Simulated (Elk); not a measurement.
# BaS (Fm-3m): optical spectra by all-electron TDDFT kernels and BSE, part 2 of 2

Can a cheap TDDFT kernel stand in for the Bethe-Salpeter equation in BaS (Fm-3m)?

Elk 11.2.3 (patched build); PBE with a scissors shift, linear response and BSE, all-electron APW+lo. Known limits of the many-body steps: not at the basis limit; bindings not settled in the k mesh.

So far. Step 7 (Bootstrap kernel): ε(0) = 4.62, tallest peak 7.68 at 6.66 eV. Step 8 (Adiabatic LDA kernel): ε(0) = 4.21, tallest peak 6.85 at 7.51 eV.

## Step 10: BSE

Level of this step: Bethe-Salpeter equation on PBE with a scissors shift with spin-orbit coupling, all-electron APW+lo (Elk).

Light makes an electron and a hole together. The Bethe-Salpeter equation adds their screened attraction and their exchange, in a window of bands around the gap.

elk.in reads:

```
tasks
  185
  186
  187

xctype
  20

rgkmax
  8.5

gmaxvr
  18.0

lmaxapw
  10

lmaxo
  8

nxlo
  2

lorbcnd
  .true.

autolinengy
  .true.

tshift
  .false.

spinorb
  .true.

ngridk
  4 4 4

vkloff
  0.05 0.15 0.25

nempty
  10

swidth
  0.00551

scissor
  0.03673

gmaxrf
  2.5

wplot
  246 100 0
  0.0 0.4525

optcomp
  1 1
  2 2
  3 3

nvbse
  6

ncbse
  6

sppath
  './'

avec
  0.0000000000 6.0353128105 6.0353128105
  6.0353128105 0.0000000000 6.0353128105
  6.0353128105 6.0353128105 0.0000000000

atoms
  2
  'Ba.in'
  1
  0.0000000000 0.0000000000 0.0000000000
  'S.in'
  1
  0.5000000000 0.5000000000 0.5000000000
```

On the command line:

```console
$ OMP_NUM_THREADS=16 elk > log
```

Numbers of over 12 decimals in the logs are rounded to 6 here.

The log of the run:

```text
┌─────────────────────────────────┐
│ Elk code version 11.2.3 started │
└─────────────────────────────────┘

Info(readinput): the functional depends on the density's gradient
 muffin-tin radial points multiplied by    2.00000
 (not where nrmtscf is given)

┌────────────────────┐
│ Current task : 185 │
└────────────────────┘

Warning(chksvso): spin-orbit splittings by the second variation are low [figures from our tests cut]: local-orbitals by j (lorbdm 7 and 8, zora) mend levels alone

Warning(init1): few empty states an atom for a second variation :    10.00000000
 they are its basis, with spin, DFT+U, afieldc (12 by default), in Hartree-Fock and RDMFT; 30 and more for pressures

Info(writehmlbse): setting up BSE Hamiltonian matrix
Info(hmlxbse): 1 of 64 k-points
Info(hmlxbse): 7 of 64 k-points
[... further progress lines ...]

Info(writehmlbse): BSE Hamiltonian matrix written to HMLBSE.OUT

┌────────────────────┐
│ Current task : 186 │
└────────────────────┘

Warning(chksvso): spin-orbit splittings by the second variation are low [figures from our tests cut]: local-orbitals by j (lorbdm 7 and 8, zora) mend levels alone

Warning(init1): few empty states an atom for a second variation :    10.00000000
 they are its basis, with spin, DFT+U, afieldc (12 by default), in Hartree-Fock and RDMFT; 30 and more for pressures
Info(writeevbse): diagonalising the BSE Hamiltonian matrix

Info(writeevbse):
 BSE eigenvectors and eigenvalues written to EVBSE.OUT
 BSE eigenvalues written to EIGVAL_BSE.OUT

┌────────────────────┐
│ Current task : 187 │
└────────────────────┘

Warning(chksvso): spin-orbit splittings by the second variation are low [figures from our tests cut]: local-orbitals by j (lorbdm 7 and 8, zora) mend levels alone

Warning(init1): few empty states an atom for a second variation :    10.00000000
 they are its basis, with spin, DFT+U, afieldc (12 by default), in Hartree-Fock and RDMFT; 30 and more for pressures

Info(dielectric_bse):
 dielectric tensor written to EPSILON_BSE_ij.OUT
 for components
  i = 1, j = 1
  i = 2, j = 2
  i = 3, j = 3

┌──────────────────┐
│ Elk code stopped │
└──────────────────┘
```

It took 96 s on 16 threads of Arm Neoverse V1, shared host; peak memory 0.91 GiB.

ε(0) = 3.58, tallest peak 7.06 at 6.11 eV; lowest state 2.676 eV.

The ε₂, BSE has structure finer than the step of the table below, so its rows give means over 0.5 eV, whole bins alone (the curve runs from 0 to 12.3 eV). Peaks (eV: height): 2.85: 3.48, 3.60: 3.59, 4.20: 4.44, 5.46: 5.01, 6.11: 7.06.

Broadening 0.15 eV; scissors 1.00 eV from TB09; shifted mesh; transition window only; mean of xx, yy and zz. Limits: finite bands, cutoff and mesh; exciton not shown settled in the k mesh. ε₂, BSE against photon energy; means over each step:

```csv
photon energy (eV),"ε₂, BSE"
0.5,0.0230
1.0,0.0524
1.5,0.102
2.0,0.230
2.5,1.19
3.0,2.71
3.5,3.00
4.0,3.37
4.5,3.38
5.0,3.89
5.5,4.62
6.0,5.69
6.5,4.13
7.0,2.54
7.5,1.77
8.0,0.768
8.5,0.266
9.0,0.112
9.5,0.0705
10.0,0.0503
10.5,0.0380
11.0,0.0299
11.5,0.0241
12.0,0.0198
```

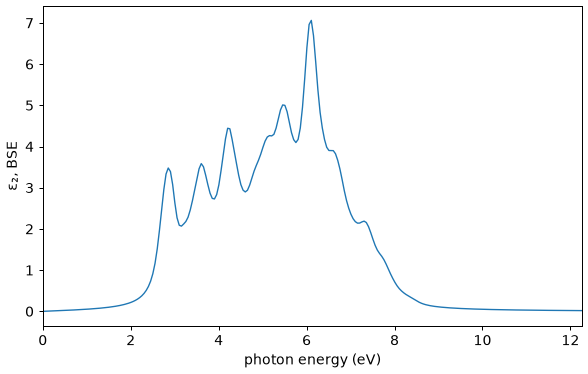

ε₂, BSE, plotted against photon energy.

## Step 11: BSE, no direct term

elk.in: that of step 10 with these lines changed.

```diff
@@ -68,2 +68,5 @@
 
+hdbse
+  .false.
+
 sppath
```

On the command line:

```console
$ OMP_NUM_THREADS=16 elk > log
```

The log of the run:

```text
┌─────────────────────────────────┐
│ Elk code version 11.2.3 started │
└─────────────────────────────────┘

Info(readinput): the functional depends on the density's gradient
 muffin-tin radial points multiplied by    2.00000
 (not where nrmtscf is given)

┌────────────────────┐
│ Current task : 185 │
└────────────────────┘

Warning(chksvso): spin-orbit splittings by the second variation are low [figures from our tests cut]: local-orbitals by j (lorbdm 7 and 8, zora) mend levels alone

Warning(init1): few empty states an atom for a second variation :    10.00000000
[...]
BSE eigenvalues written to EIGVAL_BSE.OUT

┌────────────────────┐
│ Current task : 187 │
└────────────────────┘

Warning(chksvso): spin-orbit splittings by the second variation are low [figures from our tests cut]: local-orbitals by j (lorbdm 7 and 8, zora) mend levels alone

Warning(init1): few empty states an atom for a second variation :    10.00000000
 they are its basis, with spin, DFT+U, afieldc (12 by default), in Hartree-Fock and RDMFT; 30 and more for pressures

Info(dielectric_bse):
 dielectric tensor written to EPSILON_BSE_ij.OUT
 for components
  i = 1, j = 1
  i = 2, j = 2
  i = 3, j = 3

┌──────────────────┐
│ Elk code stopped │
└──────────────────┘
```

Run time: 48 s. Hardware: 16 threads; peak memory 0.91 GiB; 6.1 min of CPU time.

ε(0) = 3.00, tallest peak 6.19 at 6.76 eV; lowest state 3.279 eV.

## Step 12: BSE, fewer transitions

elk.in: that of step 11 with these lines changed.

```diff
@@ -63,9 +63,6 @@
 nvbse
-  6
+  4
 
 ncbse
-  6
-
-hdbse
-  .false.
+  4
```

On the command line:

```console
$ OMP_NUM_THREADS=16 elk > log
```

The log of the run:

```text
┌─────────────────────────────────┐
│ Elk code version 11.2.3 started │
└─────────────────────────────────┘

Info(readinput): the functional depends on the density's gradient
 muffin-tin radial points multiplied by    2.00000
 (not where nrmtscf is given)

┌────────────────────┐
│ Current task : 185 │
└────────────────────┘

Warning(chksvso): spin-orbit splittings by the second variation are low [figures from our tests cut]: local-orbitals by j (lorbdm 7 and 8, zora) mend levels alone

Warning(init1): few empty states an atom for a second variation :    10.00000000
[...]
BSE eigenvalues written to EIGVAL_BSE.OUT

┌────────────────────┐
│ Current task : 187 │
└────────────────────┘

Warning(chksvso): spin-orbit splittings by the second variation are low [figures from our tests cut]: local-orbitals by j (lorbdm 7 and 8, zora) mend levels alone

Warning(init1): few empty states an atom for a second variation :    10.00000000
 they are its basis, with spin, DFT+U, afieldc (12 by default), in Hartree-Fock and RDMFT; 30 and more for pressures

Info(dielectric_bse):
 dielectric tensor written to EPSILON_BSE_ij.OUT
 for components
  i = 1, j = 1
  i = 2, j = 2
  i = 3, j = 3

┌──────────────────┐
│ Elk code stopped │
└──────────────────┘
```

Wall time 51 s (16 threads); peak memory 0.8 GiB; 11 min of CPU time.

ε(0) = 2.65, tallest peak 3.35 at 4.20 eV; lowest state 2.690 eV.

## Step 13: BSE, a keyword of another program

elk.in: that of step 12 with these lines changed.

```diff
@@ -63,5 +63,8 @@
 nvbse
-  4
+  6
 
 ncbse
+  6
+
+nbandso
   4
```

On the command line:

```console
$ OMP_NUM_THREADS=16 elk > log
```

The log of the run:

```text
┌─────────────────────────────────┐
│ Elk code version 11.2.3 started │
└─────────────────────────────────┘

Error(readinput): invalid block name : nbandso
```

Elapsed: 0.01 s, on 16 threads; peak memory 0.05 GiB.

The run stopped with an error after 0.01 s.

The program's words: Error(readinput): invalid block name : nbandso

The fault put into this input: a keyword that this program doesn't know.

## Step 14: The spectra together

All on the shifted 4×4×4 mesh, broadened by 0.15 eV. Times are wall times on 16 threads of Arm Neoverse V1, shared host, good to a factor of about two. BSE times leave out the screening step.

| level | ε(0) | tallest peak (eV) | height | lowest state (eV) | binding (eV) | time |
| --- | --- | --- | --- | --- | --- | --- |
| independent particles | 4.70 | 7.51 | 7.72 | - | - | 4 s |
| RPA with local fields | 4.07 | 7.51 | 6.93 | - | - | 9.3 s |
| bootstrap kernel | 4.62 | 6.66 | 7.68 | - | - | 9.7 s |
| adiabatic LDA kernel | 4.21 | 7.51 | 6.85 | - | - | 12 s |
| BSE | 3.58 | 6.11 | 7.06 | 2.676 | 0.604 | 96 s |
| BSE, no direct term | 3.00 | 6.76 | 6.19 | 3.279 | 0.000 | 48 s |
| BSE, fewer transitions | 2.65 | 4.20 | 3.35 | 2.690 | 0.589 | 51 s |

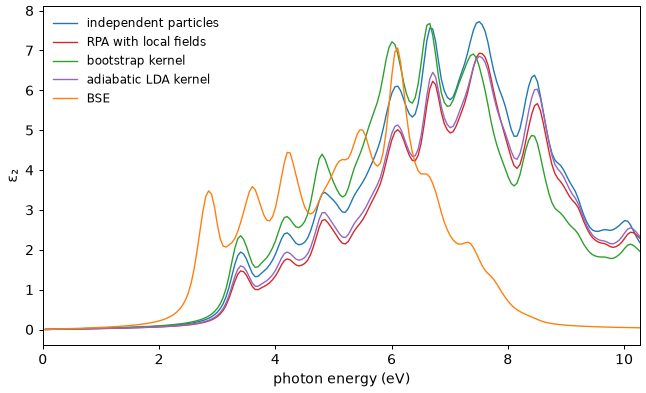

ε₂ at each level.

## Step 15: Summary of results

* PBE gap: 2.21 eV
* TB09 gap: 3.24 eV (loop not fully converged; the shift rests on it)
* lowest exciton, BSE: 2.68 eV (not settled in the k mesh)
* kernel nearest to BSE: bootstrap kernel

In words: Judged by the weight under ε₂ up to 1 eV above the direct gap, bootstrap kernel comes nearest to BSE (49 % of it); the others hold 42 % (independent particles), 34 % (adiabatic LDA kernel) and 31 % (RPA with local fields). BSE puts the lowest exciton at 2.68 eV, 0.60 eV under the least direct gap on this mesh; one mesh cell's Coulomb term is 0.62 eV, so the binding is not shown settled. Local fields lower ε(0) from 4.70 to 4.07. BSE gives 3.58 from its narrow window of bands, against 3.00 without the direct term. No kernel puts its tallest peak under the direct gap; smaller peaks under it are not judged by this test. The variant «no direct term» moves the lowest state by +0.604 eV. The variant «fewer transitions» moves the lowest state by +0.015 eV. The mesh is coarse, so peak shapes are jagged and only trends between levels carry over. The shifted mesh breaks the symmetry, so axes that should agree can differ.

[Paths, hosts, dates, memory and timing lines, banners, echoed tables and standing remarks are left out of the program output.]

[Logs are printed without paths, hosts, clocks, repeated set-up lines and the standing remarks that a program may print on its own settings, such as how far it seeks lower states.]

[Runs of the session that timed out or met a known fault of the program may be left out.]

[Hosts, paths, dates, database ids (printed as entryN), source tags and the programs' standing remarks are cut or masked in the printed files.]
